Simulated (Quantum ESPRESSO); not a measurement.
# Collinear magnetic orders of VBr3 with Quantum ESPRESSO, part 2 of 2

Wanted: the moments of VBr3 and the energy of each order that was tried.

Quantum ESPRESSO 7.5; PBE with U = 3.2 eV on V d (ortho-atomic projectors); plane waves with GBRV 1.5 PBE potentials, no spin-orbit coupling.

So far, absolute magnetization (μB): step 2 (run 1, typed as ferro ++) 5.93.

### Step 3. Run 2 (antiferro +−)

Input file pw.in:

```
&CONTROL
  calculation = 'scf'
  prefix = 'pwscf'
  outdir = './tmp'
  pseudo_dir = './pseudo'
  disk_io = 'nowf'
/
&SYSTEM
  ibrav = 0
  celldm(1) = 8
  nat = 8
  ntyp = 3
  ecutwfc = 40
  ecutrho = 280
  nbnd = 46
  occupations = 'smearing'
  smearing = 'fd'
  degauss = 0.00367493
  nspin = 2
  starting_magnetization(1) = 0.1538
  starting_magnetization(2) = -0.1538
  starting_magnetization(3) = 0
/
&ELECTRONS
  conv_thr = 1.6d-08
  electron_maxstep = 150
  mixing_beta = 0.3
/
ATOMIC_SPECIES
V1     50.9415 v_pbe_v1.4.uspp.F.UPF
V2     50.9415 v_pbe_v1.4.uspp.F.UPF
Br     79.9040 br_pbe_v1.4.uspp.F.UPF
CELL_PARAMETERS alat
   2.3486186182634    0.0000000000000    0.0000000000000
  -1.1743093091435    2.0339633872145    0.0000000000000
   0.0000000000000    0.0000000000000    0.7945105464435
ATOMIC_POSITIONS crystal
V1      0.6666666700    0.3333333300    0.2500000000
V2      0.3333333300    0.6666666700    0.7500000000
Br      0.4419500000    0.2209750000    0.7500000000
Br      0.7790250000    0.2209750000    0.7500000000
Br      0.7790250000    0.5580500000    0.7500000000
Br      0.5580500000    0.7790250000    0.2500000000
Br      0.2209750000    0.7790250000    0.2500000000
Br      0.2209750000    0.4419500000    0.2500000000
K_POINTS automatic
4 4 8 0 0 0
HUBBARD {ortho-atomic}
U V1-3d 3.2000
U V2-3d 3.2000
```

Started as:

```sh
> OMP_NUM_THREADS=1 mpirun -n 4 pw.x -nk 4 -in pw.in > pw.out
```

What it wrote:

```text
[banner, memory and clock lines left out]
Program PWSCF v.7.5 starts

     Message from routine setup:
     using ibrav=0 with symmetry is DISCOURAGED, use correct ibrav instead

     bravais-lattice index     =            0
     lattice parameter (alat)  =       8.0000  a.u.
     unit-cell volume          =    1943.2347 (a.u.)^3
     number of atoms/cell      =            8
     number of atomic types    =            3
     number of electrons       =        68.00
     number of Kohn-Sham states=           46
     kinetic-energy cutoff     =      40.0000  Ry
     charge density cutoff     =     280.0000  Ry
     scf convergence threshold =      1.6E-08
     mixing beta               =       0.3000
     number of iterations used =            8  plain     mixing
     Exchange-correlation=  SLA  PW   PBX  PBC
                           (   1   4   3   4   0   0   0)
     Hubbard projectors: ortho-atomic
     Hubbard parameters of DFT+U (Dudarev formulation) in eV:
     U(V1-3d) =  3.2000
     U(V2-3d) =  3.2000

     Internal variables: lda_plus_u =T, lda_plus_u_kind = 0

     Internal variables: orbital_resolved =F, hub_pot_fix =F, apply_U = F

     celldm(1)=   8.000000  celldm(2)=   0.000000  celldm(3)=   0.000000
     celldm(4)=   0.000000  celldm(5)=   0.000000  celldm(6)=   0.000000

     crystal axes: (cart. coord. in units of alat)
               a(1) = (   2.348619   0.000000   0.000000 )
               a(2) = (  -1.174309   2.033963   0.000000 )
               a(3) = (   0.000000   0.000000   0.794511 )

     reciprocal axes: (cart. coord. in units 2 pi/alat)
               b(1) = (  0.425782  0.245825 -0.000000 )
               b(2) = (  0.000000  0.491651  0.000000 )
               b(3) = (  0.000000 -0.000000  1.258637 )

     PseudoPot. # 1 for V  read from file:
     v_pbe_v1.4.uspp.F.UPF
     Pseudo is Ultrasoft + core correction, Zval = 13.0

     PseudoPot. # 2 for V  read from file:
     v_pbe_v1.4.uspp.F.UPF
     Pseudo is Ultrasoft + core correction, Zval = 13.0

     PseudoPot. # 3 for Br read from file:
     br_pbe_v1.4.uspp.F.UPF
     Pseudo is Ultrasoft + core correction, Zval =  7.0

     atomic species   valence    mass     pseudopotential
     V1               13.00    50.94150     V ( 1.00)
     V2               13.00    50.94150     V ( 1.00)
     Br                7.00    79.90400     Br( 1.00)

     Starting magnetic structure
     atomic species   magnetization
     V1              0.154
     V2             -0.154
     Br              0.000

     12 Sym. Ops. (no inversion) found ( 6 have fractional translation)

   Cartesian axes

     site n.     atom                  positions (alat units)
         1        V1     tau(   1) = (   1.1743093   0.6779878   0.1986276  )
         2        V2     tau(   2) = (  -0.0000000   1.3559756   0.5958829  )
         3        Br     tau(   3) = (   0.7784790   0.4494551   0.5958829  )
         4        Br     tau(   4) = (   1.5701396   0.4494551   0.5958829  )
         5        Br     tau(   5) = (   1.1743093   1.1350533   0.5958829  )
         6        Br     tau(   6) = (   0.3958303   1.5845083   0.1986276  )
         7        Br     tau(   7) = (  -0.3958303   1.5845083   0.1986276  )
         8        Br     tau(   8) = (  -0.0000000   0.8989101   0.1986276  )

     number of k points=    20  Fermi-Dirac smearing, width (Ry)=  0.0037
                       cart. coord. in units 2pi/alat
        k(    1) = (   0.0000000   0.0000000   0.0000000), wk =   0.0078125
        k(    2) = (   0.0000000   0.0000000   0.1573296), wk =   0.0156250
        k(    3) = (   0.0000000   0.0000000   0.3146591), wk =   0.0156250
        k(    4) = (   0.0000000   0.0000000   0.4719887), wk =   0.0156250
        k(    5) = (   0.0000000   0.0000000  -0.6293183), wk =   0.0078125
        [... 15 further k-points ...]

     Dense  grid:   153717 G-vectors     FFT dimensions: ( 108, 108,  36)

     Smooth grid:    66433 G-vectors     FFT dimensions: (  75,  75,  30)

     Generating pointlists ...
     new r_m :   0.2498 (alat units)  1.9984 (a.u.) for type    1
     new r_m :   0.2498 (alat units)  1.9984 (a.u.) for type    2
     new r_m :   0.2498 (alat units)  1.9984 (a.u.) for type    3

     Initial potential from superposition of free atoms

     starting charge      67.9974, renormalised to      68.0000

     negative rho (up, down):  1.028E-03 1.028E-03

     STARTING HUBBARD OCCUPATIONS:

     =================== HUBBARD OCCUPATIONS ===================
     ------------------------ ATOM    1 ------------------------
     Tr[ns(  1)] (up, down, total) =   3.00000  0.00000  3.00000
     Atomic magnetic moment for atom   1 =   3.00000
     [... lines left out ...]
     ------------------------ ATOM    2 ------------------------
     Tr[ns(  2)] (up, down, total) =   0.00000  3.00000  3.00000
     Atomic magnetic moment for atom   2 =  -3.00000
     [... lines left out ...]
     Number of occupied Hubbard levels =    6.0000

     Atomic wfc used for Hubbard projectors are orthogonalized

     Starting wfcs are   44 randomized atomic wfcs +    2 random wfcs

     Self-consistent Calculation

     iteration #  1     ecut=    40.00 Ry     beta= 0.30
     Davidson diagonalization with overlap
     ethr =  1.00E-02,  avg # of iterations =  5.2

     =================== HUBBARD OCCUPATIONS ===================
     ------------------------ ATOM    1 ------------------------
     Tr[ns(  1)] (up, down, total) =   3.02788  0.51280  3.54069
     Atomic magnetic moment for atom   1 =   2.51508
     [... lines left out ...]
     ------------------------ ATOM    2 ------------------------
     Tr[ns(  2)] (up, down, total) =   0.51280  3.02788  3.54068
     Atomic magnetic moment for atom   2 =  -2.51507
     [... lines left out ...]
     Number of occupied Hubbard levels =    7.0814

     Threshold (ethr) on eigenvalues was too large:
     Diagonalizing with lowered threshold

     Davidson diagonalization with overlap
     ethr =  1.66E-04,  avg # of iterations =  5.5

     negative rho (up, down):  1.048E-03 1.048E-03

     total energy              =    -571.30057053 Ry
     estimated scf accuracy    <       0.12010472 Ry

     total magnetization       =     0.00 Bohr mag/cell
     absolute magnetization    =     5.92 Bohr mag/cell

     iteration #  2     ecut=    40.00 Ry     beta= 0.30
     Davidson diagonalization with overlap
     ethr =  1.77E-04,  avg # of iterations =  2.5

     negative rho (up, down):  1.066E-03 1.066E-03

     total energy              =    -571.33256906 Ry
     estimated scf accuracy    <       0.04351373 Ry

     total magnetization       =    -0.00 Bohr mag/cell
     absolute magnetization    =     5.59 Bohr mag/cell

     [... further iterations left out ...]

     iteration # 14     ecut=    40.00 Ry     beta= 0.30
     Davidson diagonalization with overlap
     ethr =  2.82E-10,  avg # of iterations =  1.6

     negative rho (up, down):  2.116E-03 2.116E-03

     total energy              =    -571.35000501 Ry
     estimated scf accuracy    <       0.00000003 Ry

     total magnetization       =     0.00 Bohr mag/cell
     absolute magnetization    =     5.89 Bohr mag/cell

     iteration # 15     ecut=    40.00 Ry     beta= 0.30
     Davidson diagonalization with overlap
     ethr =  3.77E-11,  avg # of iterations =  2.0

     negative rho (up, down):  2.116E-03 2.116E-03

     Magnetic moment per site  (integrated on atomic sphere of radius R)
     atom   1 (R=0.250)  charge= 10.9601  magn=  2.1168
     atom   2 (R=0.250)  charge= 10.9601  magn= -2.1169
     atom   3 (R=0.250)  charge=  4.8993  magn= -0.1177
     atom   4 (R=0.250)  charge=  4.8993  magn= -0.1177
     atom   5 (R=0.250)  charge=  4.8993  magn= -0.1177
     atom   6 (R=0.250)  charge=  4.8993  magn=  0.1177
     atom   7 (R=0.250)  charge=  4.8993  magn=  0.1177
     atom   8 (R=0.250)  charge=  4.8993  magn=  0.1177

     End of self-consistent calculation

     =================== HUBBARD OCCUPATIONS ===================
     ------------------------ ATOM    1 ------------------------
     Tr[ns(  1)] (up, down, total) =   3.00842  0.55412  3.56254
     Atomic magnetic moment for atom   1 =   2.45430
     [... lines left out ...]
     ------------------------ ATOM    2 ------------------------
     Tr[ns(  2)] (up, down, total) =   0.55411  3.00847  3.56258
     Atomic magnetic moment for atom   2 =  -2.45436
     [... lines left out ...]
     Number of occupied Hubbard levels =    7.1251

     [... lines left out ...]
     the Fermi energy is     2.0843 ev

!    total energy              =    -571.35000502 Ry
     estimated scf accuracy    <          4.4E-09 Ry
     smearing contrib. (-TS)   =      -0.00427376 Ry
     internal energy E=F+TS    =    -571.34573126 Ry

     The total energy is F=E-TS. E is the sum of the following terms:
     one-electron contribution =    -436.41645254 Ry
     hartree contribution      =     233.28841191 Ry
     xc contribution           =    -196.16719717 Ry
     ewald contribution        =    -172.35967052 Ry
     Hubbard energy            =       0.30917706 Ry

     total magnetization       =    -0.00 Bohr mag/cell
     absolute magnetization    =     5.89 Bohr mag/cell

     convergence has been achieved in  15 iterations
```

Wall time 2.1 min (4 MPI ranks of Arm Neoverse V2, shared host); peak memory 1.4 GiB.

Spin moment in the atom's sphere by atom:

```csv
atom,spin moment in the atom's sphere (μB)
V1,2.12
V2,-2.12
Br3,-0.12
Br4,-0.12
Br5,-0.12
Br6,0.12
Br7,0.12
Br8,0.12
```

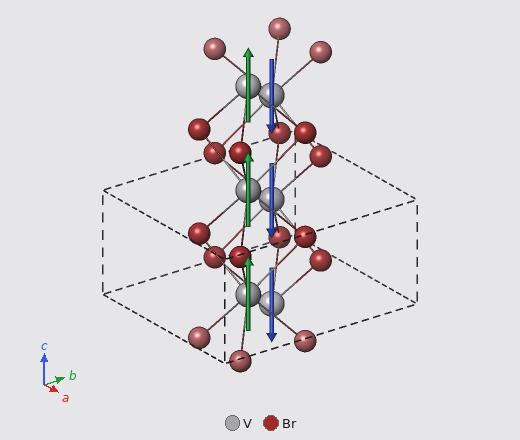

Spin moment in the atom's sphere as arrows, the longest 2.12 μB. Up and down stand for the sign. Arrows give size and sign along the axis of quantisation, drawn up and down the page. The two directions have two colours. 1×1×2 cells are drawn. Some periodic images of atoms are drawn too.

Read from the output:

```
smearing term TS       : 0.05815 eV
magnetization          : 0 μB
absolute magnetization : 5.893 μB
final state            : antiferromagnetic
```

### Step 4. Run 3 (no spin polarisation)

pw.in, as its differences from that of step 3:

```diff
@@ -11,3 +11,3 @@
   nat = 8
-  ntyp = 3
+  ntyp = 2
   ecutwfc = 40
@@ -18,6 +18,2 @@
   degauss = 0.00367493
-  nspin = 2
-  starting_magnetization(1) = 0.1538
-  starting_magnetization(2) = -0.1538
-  starting_magnetization(3) = 0
 /
@@ -29,4 +25,3 @@
 ATOMIC_SPECIES
-V1     50.9415 v_pbe_v1.4.uspp.F.UPF
-V2     50.9415 v_pbe_v1.4.uspp.F.UPF
+V      50.9415 v_pbe_v1.4.uspp.F.UPF
 Br     79.9040 br_pbe_v1.4.uspp.F.UPF
@@ -37,4 +32,4 @@
 ATOMIC_POSITIONS crystal
-V1      0.6666666700    0.3333333300    0.2500000000
-V2      0.3333333300    0.6666666700    0.7500000000
+V       0.6666666700    0.3333333300    0.2500000000
+V       0.3333333300    0.6666666700    0.7500000000
 Br      0.4419500000    0.2209750000    0.7500000000
@@ -48,3 +43,2 @@
 HUBBARD {ortho-atomic}
-U V1-3d 3.2000
-U V2-3d 3.2000
+U V-3d 3.2000
```

What it wrote:

```text
     [... lines left out ...]
Program PWSCF v.7.5 starts
     [... lines left out ...]
     number of atoms/cell      =            8
     [... lines left out ...]
     number of electrons       =        68.00
     number of Kohn-Sham states=           46
     kinetic-energy cutoff     =      40.0000  Ry
     charge density cutoff     =     280.0000  Ry
     scf convergence threshold =      1.6E-08
     [... lines left out ...]
     24 Sym. Ops., with inversion, found (12 have fractional translation)
     [... lines left out ...]
     number of k points=    20  Fermi-Dirac smearing, width (Ry)=  0.0037
     [... lines left out ...]
     iteration # 14     ecut=    40.00 Ry     beta= 0.30
     [... lines left out ...]
     Tr[ns(  1)] =   3.56832
     [... lines left out ...]
     Tr[ns(  2)] =   3.56832
     [... lines left out ...]
     the Fermi energy is     2.5433 ev
!    total energy              =    -571.15534164 Ry
     estimated scf accuracy    <       0.00000001 Ry
     smearing contrib. (-TS)   =      -0.00006551 Ry
     [... lines left out ...]
     convergence has been achieved in  14 iterations
```

Elapsed: 61 s, on 4 MPI ranks; peak memory 1.1 GiB.

Read from the output:

| Quantity | Value |
| --- | --- |
| smearing term TS | 8.91e-4 eV |
| final state | non-magnetic (no spin polarisation) |

### Step 5. Energies of the orders

An order is kept where moments of 0.15 μB or more survive with the typed signs; meshes match where a doubled cell samples the same k points as the first cell.

Orders:

```csv
start,final state,typed order kept,energy over the lowest (meV a seeded atom),largest site moment (μB),net moment (μB a cell of the first run),mesh matched,CPU time (s)
ferro ++,ferromagnetic,yes,0,2.12,4,yes,442.1
antiferro +-,antiferromagnetic,yes,9.224,2.117,0,yes,496.7
no spin polarisation,non-magnetic,-,1333,0,0,yes,245.3
```

### Step 6. Occupations of the corrected shells in the lowest state

Occupations of the Hubbard shells:

```csv
block,type,shell,spin,electrons,occupation numbers
1,V,3d,up,3.011,0.299 0.299 0.709 0.709 0.994
1,V,3d,down,0.5528,0.046 0.072 0.072 0.182 0.182
2,V,3d,up,3.011,0.299 0.299 0.709 0.709 0.994
2,V,3d,down,0.5528,0.046 0.072 0.072 0.182 0.182
```

### Step 7. What came out

| Property | Result |
| --- | --- |
| lowest state found | ferromagnetic (from ferro ++) |
| largest site moment | 2.12 μB |
| next state with moments | antiferromagnetic, 9.22 meV a seeded atom higher |
| state without moments (under the same U) | 1333 meV a seeded atom higher |

**Reading.** Under a U the spinless run pays the Hubbard penalty of a partly filled shell, so its energy overstates what forming the moments gains. The smearing terms TS of the orders run from 23 to 29 meV a seeded atom, so the differences would change at a smaller width: an order with a larger TS is lowered more by the smearing. Only these 3 starts were compared; other wavevectors, canted and longer-period orders were not. The smearing term is large for its width, so states at the Fermi level are partly filled: at this level the cell is a metal or has a gap of a few widths at most. Degenerate orbitals of a corrected shell are partly filled. Whether a state of lower symmetry lies under this one was not tested; under a U it often does.

[Logs and program files are shortened in this print: banners, set-up blocks, solver, clock and traceback lines can be left out without a mark of their own.]

[Logs are printed without paths, hosts, clocks, repeated set-up lines and the standing remarks that a program may print on its own settings, such as how far it seeks lower states.]

[Hosts, paths, dates, database ids (printed as entryN), source tags and the programs' standing remarks are cut or masked in the printed files.]

[Where a cell is said to come from a database of computed structures, the database is the Materials Project.]
